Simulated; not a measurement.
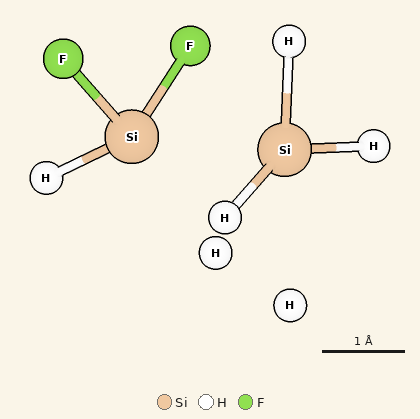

The structure as given in the input (ball-and-stick view, seen at a tilt). Bond lengths as drawn: F–Si 1.61 Å and H–Si 1.45 to 1.49 Å.

## Geometry relaxation of Si$_{2}$H$_{6}$F$_{2}$

- system: Si$_{2}$H$_{6}$F$_{2}$
- method: RKS PBE0-D4/def2-SVP

The input holds or restrains some coordinates. Forces given for the steps count only the free coordinates.

Log
```
Functional definition: PBE0
  name "PBE0"
  cite "Adamo & Barone, J. Chem. Phys. 110, 6158 (1999) doi:10.1063/1.478522"
  cite "Perdew, Burke & Ernzerhof, Phys. Rev. Lett. 77, 3865 (1996) doi:10.1103/PhysRevLett.77.3865"
  parent pbe
  parameter a = 0.25
  parameter kappa = 0.804
  parameter beta = 0.06672455060314922
  exchange = (1 - a)*pbe_x(kappa = kappa, mu = beta*pi^2/3) + a*exact_x
  correlation = pbe_c(beta = beta)
951 factors; integrals over basis functions are off by at most 6.0e-4 eV
mean field evaluation 1: about -21261.2537 eV, gradient 4.0e1 eV
mean field evaluation 2: about -21257.8513 eV, gradient 6.2e1 eV
mean field evaluation 4: about -21263.7827 eV, gradient 1.1e0 eV
mean field evaluation 8: about -21263.7966 eV, gradient 2.2e-2 eV
mean field -21263.79661423 eV, -781.4301124541 hartree, gradient 1.4e-5 eV, S^2 0.000000; 0 other end points of the search recorded, 0 dependent functions left out
the calculation of the forces begins
reference -21263.79664078 eV, -781.4301134295 hartree; 26, 26 occupied and 68, 68 virtual orbitals, 951 factors
relax step   1: F+E_penalty+E_count = -21263.97278969 eV  Δ(F+E_penalty+E_count) = +0.000e0 eV  max|allowed force component| = 1.021e0 eV/Å  Δτ_max = 0.0000 Å  (26 SCF iters, accepted)
  distance Si 0 - Si 6 held at 2.555176 Å   reaction = +1.7108e0 eV/Å
  distance H 1 - H 5 held at 1.257661 Å   reaction = +1.8375e0 eV/Å
  distance Si 0 - H 1 held at 1.791820 Å   reaction = -1.6504e0 eV/Å
  distance H 5 - Si 6 held at 2.085341 Å   reaction = -5.6940e-1 eV/Å
these checks for a lower state are left out or cut short: starts, cluster_reference, orbital_swaps, neighbouring_geometries, increment
951 factors; integrals over basis functions are off by at most 6.7e-4 eV
mean field evaluation 16: about -21263.9778 eV, gradient 9.1e0 eV
mean field -21264.25293968 eV, -781.4468821051 hartree, gradient 2.6e-5 eV, S^2 0.000000; 0 other end points of the search recorded, 0 dependent functions left out
[... from here on the field's lines of each further geometry are left out, up to the last ...]
relax step   2: F+E_penalty+E_count = -21264.42402214 eV  Δ(F+E_penalty+E_count) = -4.512e-1 eV  max|allowed force component| = 5.775e-1 eV/Å  Δτ_max = 0.1967 Å  (27 SCF iters, accepted)
relax step   3: F+E_penalty+E_count = -21264.59955996 eV  Δ(F+E_penalty+E_count) = -1.755e-1 eV  max|allowed force component| = 8.205e-1 eV/Å  Δτ_max = 0.1930 Å  (27 SCF iters, accepted)
relax step   4: F+E_penalty+E_count = -21264.66813252 eV  Δ(F+E_penalty+E_count) = -6.857e-2 eV  max|allowed force component| = 3.684e-1 eV/Å  Δτ_max = 0.1999 Å  (28 SCF iters, accepted)
relax step   5: F+E_penalty+E_count = -21264.68457395 eV  Δ(F+E_penalty+E_count) = -1.644e-2 eV  max|allowed force component| = 4.433e-1 eV/Å  Δτ_max = 0.1603 Å  (28 SCF iters, accepted)
relax step   6: F+E_penalty+E_count = -21264.71199672 eV  Δ(F+E_penalty+E_count) = -2.742e-2 eV  max|allowed force component| = 1.937e-1 eV/Å  Δτ_max = 0.2000 Å  (29 SCF iters, accepted)
relax step   7: F+E_penalty+E_count = -21264.74284891 eV  Δ(F+E_penalty+E_count) = -3.085e-2 eV  max|allowed force component| = 4.346e-1 eV/Å  Δτ_max = 0.1039 Å  (28 SCF iters, accepted)
relax step   8: F+E_penalty+E_count = -21264.75952473 eV  Δ(F+E_penalty+E_count) = -1.668e-2 eV  max|allowed force component| = 3.511e-1 eV/Å  Δτ_max = 0.0695 Å  (25 SCF iters, accepted)
relax step   9: F+E_penalty+E_count = -21264.77567196 eV  Δ(F+E_penalty+E_count) = -1.615e-2 eV  max|allowed force component| = 4.865e-1 eV/Å  Δτ_max = 0.1950 Å  (28 SCF iters, accepted)
relax step  10: F+E_penalty+E_count = -21264.78909407 eV  Δ(F+E_penalty+E_count) = -1.342e-2 eV  max|allowed force component| = 9.702e-2 eV/Å  Δτ_max = 0.0673 Å  (28 SCF iters, accepted)
the calculation of the forces begins
reference -21264.61731255 eV, -781.4602725608 hartree; 26, 26 occupied and 68, 68 virtual orbitals, 951 factors
relax step  11: F+E_penalty+E_count = -21264.79164481 eV  Δ(F+E_penalty+E_count) = -2.551e-3 eV  max|allowed force component| = 2.642e-2 eV/Å  Δτ_max = 0.0245 Å  (25 SCF iters, accepted)
  distance Si 0 - Si 6 held at 2.555176 Å   reaction = +1.5981e0 eV/Å
  distance H 1 - H 5 held at 1.257661 Å   reaction = +3.6975e0 eV/Å
  distance Si 0 - H 1 held at 1.791820 Å   reaction = -1.2358e0 eV/Å
  distance H 5 - Si 6 held at 2.085341 Å   reaction = -6.7085e-1 eV/Å
951 factors; integrals over basis functions are off by at most 6.1e-4 eV
mean field evaluation 96: about -21264.6173 eV, gradient 2.6e-4 eV
```

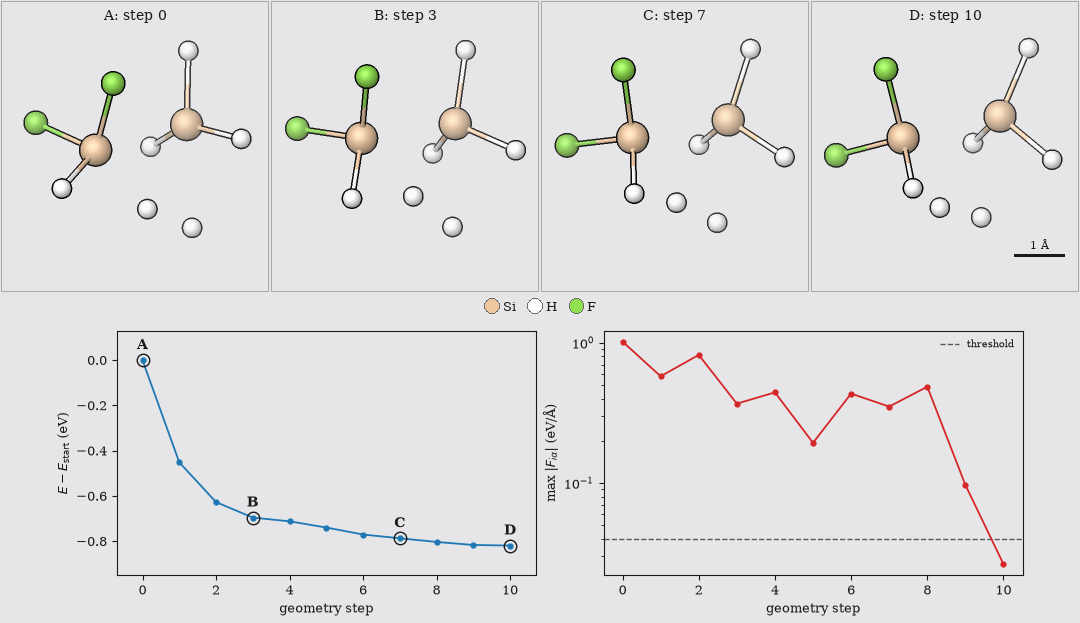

Frames of the restrained relaxation (ball-and-stick view, seen at a tilt) above the curves, on which the letters mark them (the first geometry is step 0 here and step 1 in the log).

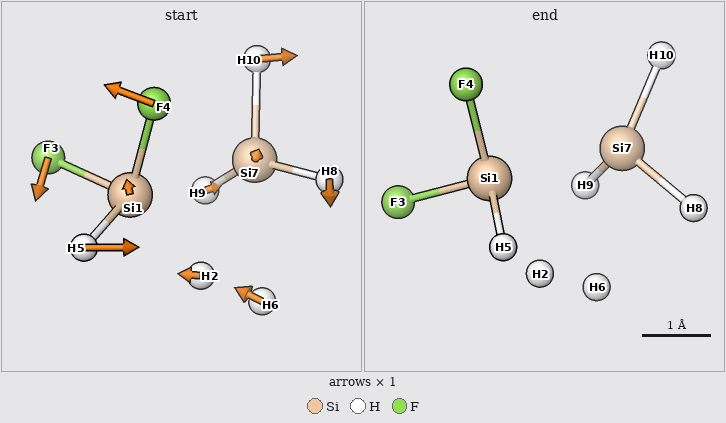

Before (left) and after (right) the restrained relaxation, at one scale (ball-and-stick view, seen at a tilt). The orange arrows give the displacements, at true length. Over 10 geometry steps the energy falls by 0.819 eV. The largest force component goes from 1 to 0.026 eV/Å. The largest move after the best rigid fit is that of H5, 0.83 Å. Largest moves by element: H 0.83 Å, F 0.81 Å, Si 0.25 Å. Among the contacts that change: Si7–H8 1.446 → 1.495 Å, Si1–H5 1.453 → 1.492 Å, Si1–F3 1.607 → 1.618 Å, Si7–H10 1.495 → 1.504 Å. Among the angles that change: H8–Si7–H9 145.0° → 112.6°, F3–Si1–H5 103.2° → 109.5°, H9–Si7–H10 104.1° → 109.7°. (Atoms are counted from 1 in the order of the input.)

```
mean field -21264.61728675 eV, -781.4602716126 hartree, gradient 8.9e-5 eV, S^2 0.000000; 1 other end points of the search recorded, 0 dependent functions left out
the calculation of the forces begins
reference -21264.61731255 eV, -781.4602725608 hartree; 26, 26 occupied and 68, 68 virtual orbitals, 951 factors
Total energy: -21264.79167061 eV, -781.4666801016 hartree
Atom 0 at    -1.106268     0.699104    -0.171031 Å, force     1.308476     0.771946    -0.032123 eV/Å
Atom 1 at    -0.772432    -1.034322     0.136223 Å, force     3.163045    -3.393098     0.404994 eV/Å
Atom 2 at    -1.661468     0.231737    -1.617086 Å, force    -0.000947    -0.026423    -0.003630 eV/Å
Atom 3 at    -1.151326     2.319364    -0.222650 Å, force    -0.004962    -0.001764     0.016313 eV/Å
Atom 4 at    -2.081442     0.308792     0.887870 Å, force     0.011609    -0.024423    -0.005130 eV/Å
Atom 5 at     0.231661    -1.789131     0.197638 Å, force    -3.329639     1.660049    -0.171222 eV/Å
Atom 6 at     1.326677    -0.015225     0.144299 Å, force    -1.164382     1.010731    -0.207061 eV/Å
Atom 7 at     1.258042    -0.666189     1.488571 Å, force     0.011381     0.005392     0.007330 eV/Å
Atom 8 at     1.477421    -1.005047    -0.966652 Å, force     0.009780     0.001678    -0.008880 eV/Å
Atom 9 at     2.479134     0.951018     0.122917 Å, force    -0.004361    -0.004086    -0.000591 eV/Å
Dipole moment:     0.254893    -0.315631     0.271070 e Å
```

Trajectory as extended XYZ (Å, eV, eV/Å), 10 of the 11 frames kept, from step=1 to step=11
```
10
Properties=species:S:1:pos:R:3:forces:R:3 step=1 energy=-21263.97279
Si   -1.1844    0.4657   -0.0989    1.1163   1.4255  -0.9663
H    -0.5365   -1.1213    0.4229    2.3418  -2.0099   0.6441
F    -1.1825    0.6670   -1.6933   -0.1833  -0.5150  -1.0205
F    -0.8267    1.9661    0.3572    0.1787   0.8740   0.8835
H    -2.5987    0.4014    0.2260   -0.5822  -0.8344   0.5869
H     0.3593   -1.9663    0.6783   -1.6233   0.9479  -0.2830
Si    1.2777   -0.1985    0.0618   -1.4247   1.1596  -0.1959
H     1.3356   -0.1673    1.5062   -0.0806  -0.3972   0.7686
H     1.2933   -1.0499   -1.1058   -0.1709  -0.7694  -0.3711
H     2.0629    1.0032   -0.3543    0.4282   0.1188  -0.0463
10
Properties=species:S:1:pos:R:3:forces:R:3 step=2 energy=-21264.42402
Si   -1.1587    0.5453   -0.1598    0.2046   1.4676  -0.6159
H    -0.4004   -0.9876    0.3748    1.4555  -2.5967   0.8476
F    -1.2750    0.7077   -1.7711   -0.0465  -0.3971  -0.0092
F    -0.9156    2.0769    0.3394   -0.0204  -0.1095   0.2907
H    -2.5569    0.2316    0.3117    0.5775  -0.3897   0.0947
H     0.3374   -1.9622    0.6706   -1.6205   1.5487  -0.4478
Si    1.2749   -0.1957    0.0798   -1.0914   0.8054  -0.3213
H     1.3045   -0.2508    1.5511    0.1522  -0.1252   0.1992
H     1.2339   -1.1245   -1.0642    0.1919  -0.1866  -0.0711
H     2.1559    0.9595   -0.3321    0.1972  -0.0170   0.0331
10
Properties=species:S:1:pos:R:3:forces:R:3 step=3 energy=-21264.59956
Si   -1.1442    0.6251   -0.2019   -0.0269   1.1667  -0.3095
H    -0.4504   -0.9264    0.3657    1.7980  -3.0867   0.9252
F    -1.3486    0.7248   -1.8169    0.0358  -0.2139   0.4386
F    -1.0107    2.1715    0.3222   -0.0969  -0.5532  -0.0550
H    -2.4564    0.0826    0.3820    0.8205   0.1498  -0.2354
H     0.2515   -1.9261    0.6652   -1.8754   1.7868  -0.5306
Si    1.2588   -0.1967    0.0792   -0.7319   0.9949  -0.3715
H     1.3636   -0.3083    1.5593    0.0349  -0.1303  -0.0554
H     1.3170   -1.1647   -1.0512    0.0523  -0.0774   0.1720
H     2.2193    0.9183   -0.3036   -0.0104  -0.0367   0.0215
10
Properties=species:S:1:pos:R:3:forces:R:3 step=4 energy=-21264.66813
Si   -1.1566    0.7111   -0.1853    1.1913   0.3066  -0.3459
H    -0.4916   -0.8765    0.3128    1.9887  -3.6196   0.9226
F    -1.3521    0.6070   -1.7844   -0.1712   0.0869  -0.0616
F    -1.1243    2.2635    0.2505   -0.0492   0.1582  -0.0195
H    -2.3242    0.0967    0.4665   -0.1838  -0.0934   0.1571
H     0.1979   -1.8982    0.5625   -2.2946   1.9030  -0.4175
Si    1.2332   -0.1563    0.0702   -0.6159   1.2141  -0.1435
H     1.4148   -0.4900    1.4936    0.0328   0.0631   0.2997
H     1.4137   -1.2245   -0.9205    0.0255  -0.1054  -0.3684
H     2.1894    0.9673   -0.2657    0.0765   0.0864  -0.0229
10
Properties=species:S:1:pos:R:3:forces:R:3 step=5 energy=-21264.68457
Si   -1.1178    0.7027   -0.2383    0.4868   0.5566  -0.3756
H    -0.5043   -0.9038    0.2650    2.1185  -3.6073   1.2073
F    -1.4999    0.6573   -1.8209    0.2508  -0.0128   0.4433
F    -1.1008    2.2503    0.2342    0.0631   0.0421  -0.0888
H    -2.2457    0.0709    0.4864   -0.0785  -0.0697   0.0631
H     0.1895   -1.9045    0.5796   -2.2787   1.9695  -0.6360
Si    1.2563   -0.1750    0.1112   -0.6759   1.1632  -0.6627
H     1.4119   -0.4462    1.5639   -0.0897  -0.0166   0.0214
H     1.3988   -1.2046   -0.9469    0.1558  -0.0029  -0.0362
H     2.2120    0.9528   -0.2341    0.0479  -0.0221   0.0642
10
Properties=species:S:1:pos:R:3:forces:R:3 step=7 energy=-21264.74285
Si   -1.1295    0.7129   -0.1750    1.1623   0.8037  -0.1723
H    -0.6178   -0.9480    0.2611    2.6144  -3.6304   0.5810
F    -1.4909    0.4089   -1.7212   -0.1213   0.0375   0.0527
F    -1.1206    2.3341    0.0052   -0.0770  -0.4346  -0.0382
H    -2.2174    0.1698    0.6876   -0.0063   0.1222   0.0040
H     0.2152   -1.8792    0.4047   -2.7433   1.9196  -0.3021
Si    1.2741   -0.1082    0.1028   -0.7590   1.3087  -0.1650
H     1.3161   -0.5685    1.5201    0.0358  -0.0222  -0.0260
H     1.4219   -1.0743   -1.0211   -0.0407  -0.0191   0.0450
H     2.3489    0.9524   -0.0641   -0.0648  -0.0855   0.0210
10
Properties=species:S:1:pos:R:3:forces:R:3 step=8 energy=-21264.75953
Si   -1.1238    0.7149   -0.1714    1.1386   0.7782  -0.1407
H    -0.6436   -0.9636    0.2321    2.7199  -3.6184   0.6027
F    -1.5209    0.3515   -1.6959   -0.0830   0.0519   0.0249
F    -1.1321    2.3398   -0.0535   -0.0348  -0.3511  -0.0369
H    -2.2001    0.2143    0.7286    0.0050   0.0679   0.0331
H     0.2218   -1.8655    0.3709   -2.8702   1.8893  -0.3245
Si    1.2844   -0.0895    0.1156   -0.8325   1.2510  -0.1713
H     1.3195   -0.6157    1.5124    0.0065   0.0047  -0.0424
H     1.4212   -1.0414   -1.0227   -0.0165  -0.0135   0.0367
H     2.3735    0.9553   -0.0160   -0.0331  -0.0600   0.0184
10
Properties=species:S:1:pos:R:3:forces:R:3 step=9 energy=-21264.77567
Si   -1.1063    0.6982   -0.1719    0.8446   0.9655  -0.2487
H    -0.7330   -1.0208    0.1689    3.0464  -3.4313   0.4204
F    -1.6503    0.2196   -1.6338    0.1928   0.1851   0.3930
F    -1.1267    2.3337   -0.2008    0.0084  -0.4865  -0.0528
H    -2.1362    0.3210    0.8553    0.1961   0.0061  -0.1076
H     0.2369   -1.8178    0.2459   -3.1873   1.7188  -0.2011
Si    1.3200   -0.0388    0.1424   -1.0118   1.1244  -0.1256
H     1.2747   -0.6823    1.4984    0.0101   0.0415  -0.1440
H     1.4601   -0.9663   -1.0212   -0.0118  -0.0420   0.0648
H     2.4609    0.9536    0.1169   -0.0875  -0.0816   0.0017
10
Properties=species:S:1:pos:R:3:forces:R:3 step=10 energy=-21264.78909
Si   -1.1104    0.7060   -0.1710    1.4021   0.6585   0.0612
H    -0.7687   -1.0274    0.1276    3.1474  -3.3991   0.4930
F    -1.6437    0.2217   -1.6166   -0.0621   0.0000  -0.0968
F    -1.1661    2.3235   -0.2212   -0.0174   0.0533  -0.0072
H    -2.0786    0.3018    0.8844   -0.0443  -0.0029   0.0227
H     0.2322   -1.7844    0.2114   -3.3223   1.6957  -0.2444
Si    1.3226   -0.0081    0.1444   -1.0920   0.9501  -0.2188
H     1.2666   -0.6727    1.4824   -0.0143   0.0140   0.0270
H     1.4534   -1.0003   -0.9676    0.0519   0.0305  -0.0183
H     2.4928    0.9401    0.1262   -0.0490  -0.0001  -0.0183
10
Properties=species:S:1:pos:R:3:forces:R:3 step=11 energy=-21264.79165
Si   -1.1063    0.6991   -0.1710    1.3085   0.7719  -0.0321
H    -0.7724   -1.0343    0.1362    3.1630  -3.3931   0.4050
F    -1.6615    0.2317   -1.6171   -0.0009  -0.0264  -0.0036
F    -1.1513    2.3194   -0.2226   -0.0050  -0.0018   0.0163
H    -2.0814    0.3088    0.8879    0.0116  -0.0244  -0.0051
H     0.2317   -1.7891    0.1976   -3.3296   1.6600  -0.1712
Si    1.3267   -0.0152    0.1443   -1.1644   1.0107  -0.2071
H     1.2580   -0.6662    1.4886    0.0114   0.0054   0.0073
H     1.4774   -1.0050   -0.9667    0.0098   0.0017  -0.0089
H     2.4791    0.9510    0.1229   -0.0044  -0.0041  -0.0006
```

This output came from the following input.

Input file
```yaml
crystal:
  periodic: [false, false, false]
  atoms:
    - {symbol: Si, position_ang: [-1.184400, 0.465700, -0.098900]}
    - {symbol: H, position_ang: [-0.536500, -1.121300, 0.422900]}
    - {symbol: F, position_ang: [-1.182500, 0.667000, -1.693300]}
    - {symbol: F, position_ang: [-0.826700, 1.966100, 0.357200]}
    - {symbol: H, position_ang: [-2.598700, 0.401400, 0.226000]}
    - {symbol: H, position_ang: [0.359300, -1.966300, 0.678300]}
    - {symbol: Si, position_ang: [1.277700, -0.198500, 0.061800]}
    - {symbol: H, position_ang: [1.335600, -0.167300, 1.506200]}
    - {symbol: H, position_ang: [1.293300, -1.049900, -1.105800]}
    - {symbol: H, position_ang: [2.062900, 1.003200, -0.354300]}
basis:
  gaussian: {orbitals: def2-SVP}
hamiltonian: {xc: pbe0, dispersion: d4}
relax: {f_tol: 0.04, max_steps: 150, escape_saddle: false, constraints: [{distance: [0, 6]}, {distance: [1, 5]}, {distance: [0, 1]}, {distance: [5, 6]}]}
```

Launch command:
```bash
dft run in.yaml --threads 4 --pin off --events-out ev --progress --plain --max-ram 9574MiB
```

Key numbers

```csv
quantity,value
outcome,converged under the restraints of the input
total energy,−21264.7917 eV
mean-field energy,−21264.6173 eV
dispersion energy,−0.1744 eV
SCF solution under orbital rotations,stable
"largest force (length of the vector) at the end, held atoms and coordinates included",4.656 eV/Å
dipole moment,2.34 D
hardware,"4 threads of Arm Neoverse V2, 23 GiB of memory available, shared host"
wall time,12 s (CPU time 41 s)
peak memory,0.19 GiB
```
